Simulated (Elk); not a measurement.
# CmIr2: spin-resolved bands and density of states

Wanted: the exchange-split electronic structure of CmIr2.

Main program and level: Elk 11.2.3 (patched build); PBE; all-electron APW+lo, Dirac cores, scalar-relativistic bands.

### Step 1. Set-up

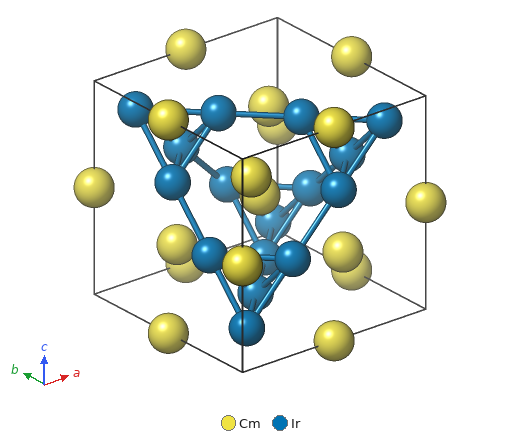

The starting structure, seen from a free direction (curium yellow, iridium blue). This picture shows the conventional cell, with its axes. Some periodic images of atoms are drawn too.

### Step 2. Ground-state run

Bands and densities of states are read from a converged potential, so the magnetic state comes first.

This is the lowest of the starts that converged (antiferro +-).

Moments are seeded by fields in the spheres (the last three columns under atoms), set against the wanted direction and reduced each loop.

elk.in

```
tasks
  0

xctype
  20

rgkmax
  7.0

nempty
  8

swidth
  0.001

reducebf
  0.7

epsengy
  1e-05

maxscl
  150

lmaxi
  3

spinpol
  .true.

sppath
  './'

avec
  0.00000000000 7.14410961415 7.14410961415
  7.14410961415 0.00000000000 7.14410961415
  7.14410961415 7.14410961415 0.00000000000

atoms
  2
  'Cm.in'
  2
  0.0000000000 0.0000000000 0.0000000000   0.000000 0.000000 -0.750000
  0.2500000000 0.2500000000 0.2500000000   0.000000 0.000000 0.750000
  'Ir.in'
  4
  0.6250000000 0.6250000000 0.6250000000   0.000000 0.000000 0.000000
  0.1250000000 0.6250000000 0.6250000000   0.000000 0.000000 0.000000
  0.6250000000 0.6250000000 0.1250000000   0.000000 0.000000 0.000000
  0.6250000000 0.1250000000 0.6250000000   0.000000 0.000000 0.000000

ngridk
  6 6 6
```

Started as:

```console
$ OMP_NUM_THREADS=4 elk
```

Numbers of over 12 decimals in the logs are rounded to 6 here.

The log of the run:

```text
Warning(init1): few empty states an atom for a second variation :    8.000000000
 they are its basis, with spin, DFT+U, afieldc (12 by default), in Hartree-Fock and RDMFT; 30 and more for pressures
Warning(gndstate): core states of species 2 leak from the muffin-tin :   0.1124131192E-02

--- INFO.OUT ---
┌─────────────────────────┐
│ Elk code version 11.2.3 │
└─────────────────────────┘

All units are atomic (Hartree, Bohr, etc.)

┌─────────────────────────────────────────────────┐
│ Ground-state run starting from atomic densities │
└─────────────────────────────────────────────────┘

Lattice vectors :
   0.000000000       7.144109614       7.144109614
   7.144109614       0.000000000       7.144109614
   7.144109614       7.144109614       0.000000000

Species : 1 (Cm)
 parameters loaded from : Cm.in
 name : curium
 nuclear charge    :   -96.00000000
 electronic charge :    96.00000000
 atomic mass :    450253.4561
 muffin-tin radius :    3.000000000
 number of radial points in muffin-tin :   1593
 inner part over the whole radius :   0.9921970442E-02
 number on inner part of muffin-tin    :   1148
 approximate nuclear radius :   0.1109296213E-03
 number of mesh points to nuclear radius :    609
 atomic positions (lattice), magnetic fields (Cartesian) :
  1 :   0.37500000  0.37500000  0.37500000    0.00000000  0.00000000 -0.75000000
  2 :  -0.37500000 -0.37500000 -0.37500000    0.00000000  0.00000000  0.75000000

Species : 2 (Ir)
 parameters loaded from : Ir.in
 name : iridium
 nuclear charge    :   -77.00000000
 electronic charge :    77.00000000
 atomic mass :    350390.1562
 muffin-tin radius :    2.500824177
 number of radial points in muffin-tin :   1393
 inner part over the whole radius :   0.9934736914E-02
 number on inner part of muffin-tin    :    997
 approximate nuclear radius :   0.1024342351E-03
 number of mesh points to nuclear radius :    525
 atomic positions (lattice), magnetic fields (Cartesian) :
  1 :   0.00000000  0.00000000  0.00000000    0.00000000  0.00000000  0.00000000
  2 :   0.50000000  0.00000000  0.00000000    0.00000000  0.00000000  0.00000000
  3 :   0.00000000  0.00000000  0.50000000    0.00000000  0.00000000  0.00000000
  4 :   0.00000000  0.50000000  0.00000000    0.00000000  0.00000000  0.00000000

Total number of atoms per unit cell :    6
Total muffin-tin volume :    488.2530670
 ratio of muffin-tin to unit cell volume :   0.6695309475

Spin treatment :
 spin-polarised
 global magnetic field (Cartesian) :    0.000000000       0.000000000       0.000000000
 collinear magnetisation in z-direction

Number of Bravais lattice symmetries :   48
Number of crystal symmetries         :   48
Crystal has inversion symmetry
Real symmetric eigensolver will be used

k-point grid :      6     6     6
k-point offset :    0.000000000       0.000000000       0.000000000
k-point set is reduced with full crystal symmetry group
Total number of k-points :       16

Muffin-tin radius times maximum |G+k| :    7.000000000
 using average radius
Maximum |G+k| for APW functions       :    2.624459245
Maximum (1/2)|G+k|²                   :    3.443893165
Maximum |G| for potential and density :    12.00000000
Constant for pseudocharge density :    9
 order of it for each species :   16  16
 order of it for pair densities of each species (exact exchange by exxq0 0: 16) :   12   8
Radial integration step length :    1

G-vector grid sizes :     40    40    40
Number of G-vectors :    21331

Maximum angular momentum used for
 APW functions            :    8
 outer part of muffin-tin :    6
 inner part of muffin-tin :    3

Number of empty states         :     48
Total number of valence states :    250
Total number of core states    :    348

Third-order local-orbitals added for an l without core states : T
Total number of local-orbitals :    206

Exchange-correlation functional :     20     0     0
 Perdew-Burke-Ernzerhof, Phys. Rev. Lett. 77, 3865 (1996)
 gradient requirement :    1
 generalised gradient approximation (GGA)

Smearing type :    3
 Fermi-Dirac
Smearing width :   0.1000000000E-02
Effective electronic temperature (K) :    315.7750248

Mixing type :    3
 Broyden mixing, J. Phys. A: Math. Gen. 17, L317 (1984)

Kohn-Sham potential initialised from atomic data

┌──────────────────────────────┐
│ Self-consistent loop started │
└──────────────────────────────┘

┌─────────────────┐
│ Loop number : 1 │
└─────────────────┘

Energies :
 Fermi                       :     0.240646
 sum of occupied eigenvalues :     -83611.880292036
 electron kinetic            :      160384.41811365
 core electron kinetic       :      156954.52399112
 Coulomb                     :     -292118.48770644
 Coulomb potential           :     -240803.46839258
 nuclear-nuclear             :     -12181.124704563
 electron-nuclear            :     -319369.13157372
 Hartree                     :      39431.768571847
 Madelung                    :     -171716.75351015
 xc potential                :     -3192.0137821742
 xc effective B-field        :    -0.895049
 external B-field            :      0.000000
 exchange                    :     -2402.3823434911
 correlation                 :     -31.115968002077
 electron entropic           :    -0.41657905137120E-03
 total energy                :     -134167.56832086
 (external B-field energy excluded from total)

Density of states at Fermi energy :    129.2184012
 (states/Hartree/unit cell)

Estimated indirect band gap :   0.8808706732E-03
 from k-point 10 to k-point 11
Estimated direct band gap   :   0.8871118720E-02
 at k-point 9

Charges :
 core                        :    348.0000000
 valence                     :    152.0000000
 interstitial                :    9.211968577
 muffin-tins (core leakage)
  species : 1 (Cm)
   atom 1                    :    94.19148706     (  0.3880600877E-04)
   atom 2                    :    94.19148706     (  0.3880600877E-04)
  species : 2 (Ir)
   atom 1                    :    75.60126433     (  0.1203341822E-02)
   atom 2                    :    75.60126433     (  0.1203341822E-02)
   atom 3                    :    75.60126433     (  0.1203341822E-02)
   atom 4                    :    75.60126433     (  0.1203341822E-02)
 total in muffin-tins        :    490.7880314
 total calculated charge     :    499.9900094
 total charge                :    500.0000000
 error                       :   0.9990574094E-02

Moments :
 interstitial                :   0.4441785101E-16
 muffin-tins
  species : 1 (Cm)
   atom 1                    :    6.546402407
   atom 2                    :   -6.546402407
  species : 2 (Ir)
   atom 1                    :  -0.3710469321E-21
   atom 2                    :  -0.3710469321E-21
   atom 3                    :  -0.3710469321E-21
   atom 4                    :  -0.3710469321E-21
 total in muffin-tins        :  -0.1484187729E-20
 total moment                :   0.4441636682E-16

[... earlier loops left out ...]

┌──────────────────┐
│ Loop number : 25 │
└──────────────────┘

Energies :
 Fermi                       :     0.422260
 sum of occupied eigenvalues :     -83542.504796049
 electron kinetic            :      160415.35773265
 core electron kinetic       :      156959.31840599
 Coulomb                     :     -292145.98592449
 Coulomb potential           :     -240770.89201959
 nuclear-nuclear             :     -12181.124704563
 electron-nuclear            :     -319457.63423035
 Hartree                     :      39492.773010422
 Madelung                    :     -171760.53991469
 xc potential                :     -3186.0350004587
 xc effective B-field        :    -0.935480
 external B-field            :      0.000000
 exchange                    :     -2403.8457111763
 correlation                 :     -31.120901100992
 electron entropic           :    -0.36697496646460E-03
 total energy                :     -134165.59517109
 (external B-field energy excluded from total)

Density of states at Fermi energy :    106.8099579
 (states/Hartree/unit cell)

Estimated indirect band gap :   0.1295823351E-02
 from k-point 10 to k-point 5
Estimated direct band gap   :   0.5152265487E-02
 at k-point 10

Charges :
 core                        :    348.0000000
 valence                     :    152.0000000
 interstitial                :    8.775150058
 muffin-tins (core leakage)
  species : 1 (Cm)
   atom 1                    :    94.55875489     (  0.3627859921E-04)
   atom 2                    :    94.55875489     (  0.3627859921E-04)
  species : 2 (Ir)
   atom 1                    :    75.52683504     (  0.1124131192E-02)
   atom 2                    :    75.52683504     (  0.1124131192E-02)
   atom 3                    :    75.52683504     (  0.1124131192E-02)
   atom 4                    :    75.52683504     (  0.1124131192E-02)
 total in muffin-tins        :    491.2248499
 total calculated charge     :    499.9904135
 total charge                :    500.0000000
 error                       :   0.9586466309E-02

Moments :
 interstitial                :   0.7725204053E-17
 muffin-tins
  species : 1 (Cm)
   atom 1                    :    6.695914515
   atom 2                    :   -6.695914515
  species : 2 (Ir)
   atom 1                    :   0.2849050140E-21
   atom 2                    :   0.2849050140E-21
   atom 3                    :   0.2849050140E-21
   atom 4                    :   0.2849050140E-21
 total in muffin-tins        :   0.1139620056E-20
 total moment                :   0.7726343673E-17

┌──────────────────────────────┐
│ Self-consistent loop stopped │
└──────────────────────────────┘

Warning : core states of species 2 leak from the muffin-tin :   0.1124131192E-02

Wrote STATE.OUT
```

It took 6.6 min on 4 threads of Arm Neoverse V2, shared host; peak memory 1 GiB; 26 min of CPU time.

Spin moment in the muffin-tin sphere by atom:

| atom | spin moment in the muffin-tin sphere (μB) |
| --- | --- |
| Cm1 | 6.70 |
| Cm2 | -6.70 |
| Ir3 | 0.00 |
| Ir4 | 0.00 |
| Ir5 | 0.00 |
| Ir6 | 0.00 |

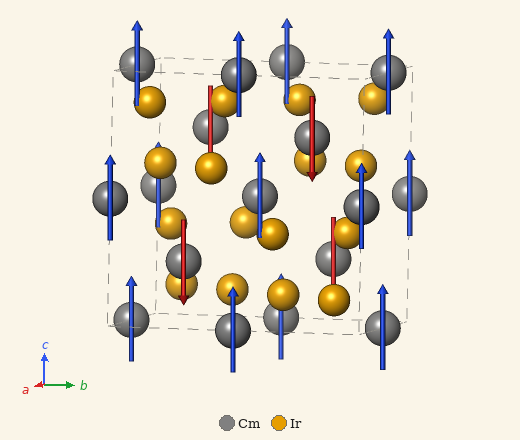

Spin moment in the muffin-tin sphere as arrows, the longest 6.70 μB. Up and down stand for the sign. Arrows give size and sign along the axis of quantisation, drawn up and down the page. The two directions have two colours. Some periodic images of atoms are drawn too.

Read from the output:

* density of states at the Fermi level: 3.925 states/eV/cell
* moment between the spheres: 0 μB
* magnetization: 0 μB
* final state: antiferromagnetic

### Step 3. Levels along a path and on the mesh

The potential is kept. Point names follow a standard table for this cell's lattice and can differ from other conventions. The density of states is interpolated from the levels on the mesh (so its value at the Fermi level can differ from the smeared one of the ground-state run), and the bands are solved anew along a path of special points.

elk.in, as its differences from that of step 2:

```diff
@@ -1,3 +1,7 @@
 tasks
-  0
+  10
+  20
+  15
+  33
+  73
 
@@ -42,4 +46,4 @@
   2
-  0.0000000000 0.0000000000 0.0000000000   0.000000 0.000000 -0.750000
-  0.2500000000 0.2500000000 0.2500000000   0.000000 0.000000 0.750000
+  0.0000000000 0.0000000000 0.0000000000   0.000000 0.000000 -0.000750
+  0.2500000000 0.2500000000 0.2500000000   0.000000 0.000000 0.000750
   'Ir.in'
@@ -53 +57,22 @@
   6 6 6
+
+wplot
+  300 60 1
+  -0.35000 0.25000
+
+plot1d
+  7 84
+  0.00000000 0.00000000 0.00000000
+  -0.50000000 -0.50000000 0.00000000
+  -0.37500000 -0.37500000 0.25000000
+  -0.37500000 0.00000000 0.37500000
+  0.00000000 0.00000000 0.00000000
+  0.00000000 0.00000000 0.50000000
+  -0.50000000 -0.25000000 0.25000000
+
+plot3d
+  0 0 0
+  1 0 0
+  0 1 0
+  0 0 1
+  27 27 27
```

Started as:

```console
$ OMP_NUM_THREADS=4 elk
```

The log of the run:

```text
┌─────────────────────────────────┐
│ Elk code version 11.2.3 started │
└─────────────────────────────────┘

Info(readinput): the functional depends on the density's gradient
 muffin-tin radial points multiplied by    2.00000
 (not where nrmtscf is given)

┌───────────────────┐
│ Current task : 10 │
└───────────────────┘
Info(checkmt): changed muffin-tin radius of species 2 (Ir) from   2.8000 to   2.5008

Info(findsymcrys): atomic basis shift (lattice) :
  0.3750000000      0.3750000000      0.3750000000
See GEOMETRY.OUT for new atomic positions

Info(writedos):
 Total density of states written to TDOS.OUT

 Partial density of states written to PDOS_Sss_Aaaaa.OUT
 for all species and atoms

 Spin-quantisation axis :    0.000000000       0.000000000       1.000000000

 Eigenvalues of a random matrix symmetrised with the site
 symmetries in the Yₗₘ basis written to ELMIREP.OUT for all
 species and atoms. Degenerate eigenvalues correspond to
 irreducible representations of each site symmetry group

 Interstitial density of states written to IDOS.OUT

 Fermi energy is at zero in plots

 DOS units are states/Hartree/unit cell

┌───────────────────┐
│ Current task : 20 │
└───────────────────┘

Info(bandstr):
 Band structure plot written to BAND.OUT

 Fermi energy is at zero in plot

 Vertex location lines written to BANDLINES.OUT

┌───────────────────┐
│ Current task : 15 │
└───────────────────┘

Warning(init1): few empty states an atom for a second variation :    8.000000000
 they are its basis, with spin, DFT+U, afieldc (12 by default), in Hartree-Fock and RDMFT; 30 and more for pressures

Info(writelsj):
 muffin-tin L, S and J expectation values written to LSJ.OUT

┌───────────────────┐
│ Current task : 33 │
└───────────────────┘

Info(rhoplot): 3D density plot written to RHO3D.OUT

┌───────────────────┐
│ Current task : 73 │
└───────────────────┘

Info(vecplot):
 3D magnetisation density written to MAG3D.OUT

┌──────────────────┐
│ Elk code stopped │
└──────────────────┘
```

Elapsed: 3.8 min, on 4 threads; peak memory 1.4 GiB; 12 min of CPU time.

Electronic bands along the path, in eV, zero at the Fermi level; # counts the bands kept:

| point | up #27 | up #28 | up #29 | up #30 | down #27 | down #28 | down #29 | down #30 |
| --- | --- | --- | --- | --- | --- | --- | --- | --- |
| Γ | -0.53 | 0.52 | 0.58 | 0.58 | -0.53 | 0.52 | 0.58 | 0.58 |
| X | -0.57 | -0.53 | -0.47 | 0.41 | -0.57 | -0.53 | -0.47 | 0.41 |
| U | -1.01 | -0.30 | 0.11 | 0.74 | -1.01 | -0.30 | 0.11 | 0.74 |
| K | -1.01 | -0.30 | 0.11 | 0.74 | -1.01 | -0.30 | 0.11 | 0.74 |
| Γ | -0.53 | 0.52 | 0.58 | 0.58 | -0.53 | 0.52 | 0.58 | 0.58 |
| L | -0.25 | -0.25 | 0.51 | 0.84 | -0.25 | -0.25 | 0.51 | 0.84 |
| W | -1.00 | -0.10 | 0.07 | 0.81 | -1.00 | -0.10 | 0.07 | 0.81 |

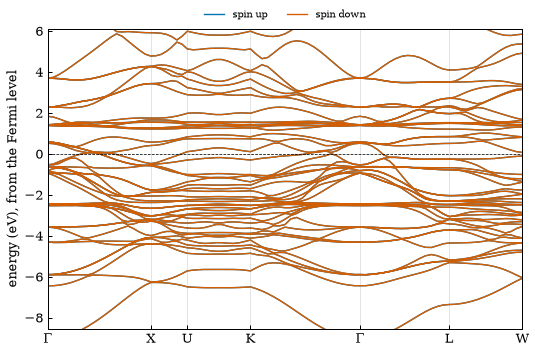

Electronic bands along the path; the two colours are the two spins.

The density of states has structure finer than the step of the table below, so its rows give means over 1 eV, whole bins alone (the curve runs from -9.52 to 6.75 eV). Peaks (eV: height): up -3.6: 5.82, -2.4: 16.1, -0.9: 6.30, 1.5: 16.1; down -3.6: 5.82, -2.4: 16.1, -0.9: 6.30, 1.5: 16.1; Cm1 f up -2.4: 12.6; Cm1 f down 0.9: 2.38, 1.5: 13.6; Ir3 d up -3.9: 0.966, -3.6: 0.863, -0.9: 1.12, -0.3: 0.930.

The density of states by energy, zero at the Fermi level; means over each step; values in states/eV/cell:

| energy (eV) | up | down | Cm1 f up | Cm1 f down | Ir3 d up | Ir3 d down |
| --- | --- | --- | --- | --- | --- | --- |
| -9 | 0.0317 | 0.0317 | 2.9e-5 | 2.3e-5 | 0.00120 | 0.00120 |
| -8 | 0.272 | 0.272 | 3.1e-4 | 1.6e-4 | 0.0147 | 0.0147 |
| -7 | 0.649 | 0.649 | 4.8e-4 | 2.5e-4 | 0.0439 | 0.0439 |
| -6 | 1.23 | 1.23 | 0.00905 | 0.00318 | 0.132 | 0.130 |
| -5 | 2.78 | 2.78 | 0.0496 | 0.0136 | 0.379 | 0.380 |
| -4 | 4.18 | 4.18 | 0.195 | 0.0253 | 0.661 | 0.661 |
| -3 | 6.44 | 6.44 | 2.53 | 0.0457 | 0.593 | 0.593 |
| -2 | 6.99 | 6.99 | 3.64 | 0.0452 | 0.510 | 0.510 |
| -1 | 3.97 | 3.97 | 0.375 | 0.116 | 0.653 | 0.653 |
| 0 | 2.58 | 2.58 | 0.0441 | 0.227 | 0.401 | 0.401 |
| 1 | 5.60 | 5.60 | 0.0427 | 3.82 | 0.200 | 0.200 |
| 2 | 3.73 | 3.73 | 0.0224 | 2.22 | 0.186 | 0.186 |
| 3 | 2.91 | 2.91 | 0.0200 | 0.212 | 0.252 | 0.252 |
| 4 | 1.62 | 1.62 | 0.00971 | 0.0780 | 0.149 | 0.149 |
| 5 | 0.936 | 0.936 | 0.0174 | 0.0378 | 0.0528 | 0.0528 |
| 6 | 0.826 | 0.826 | 0.0137 | 0.0228 | 0.0361 | 0.0362 |

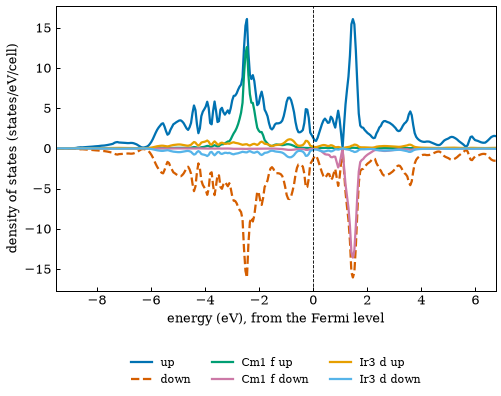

Density of states against energy. Down spins are drawn negative.

### Step 4. Outcome

* state: antiferromagnetic
* largest moment: 6.70 μB

In words: Right at the Fermi level (the table gives means over its steps) the density of states is 1.3 states/eV a cell for spin up and 1.3 for spin down. Within the window shown, the centres of the Cm1 f states of the two spins lie 3.7 eV apart, a rough measure of the splitting of the spins. The state is the lowest of the starts that converged. These are Kohn–Sham levels without spin–orbit coupling. Open f shells have many stationary orbital fillings, so the state need not be the lowest, and spin-only moments miss the orbital part. Spin–orbit coupling, which these energies lack, is strong in these shells and can change the state in kind.

[Logs and program files are shortened in this print: banners, set-up blocks, solver, clock and traceback lines can be left out without a mark of their own.]

[Logs are printed without paths, hosts, clocks, repeated set-up lines and the standing remarks that a program may print on its own settings, such as how far it seeks lower states.]

[Hosts, paths, dates, database ids (printed as entryN), source tags and the programs' standing remarks are cut or masked in the printed files.]

[Where a cell is said to come from a database of computed structures, the database is the Materials Project.]
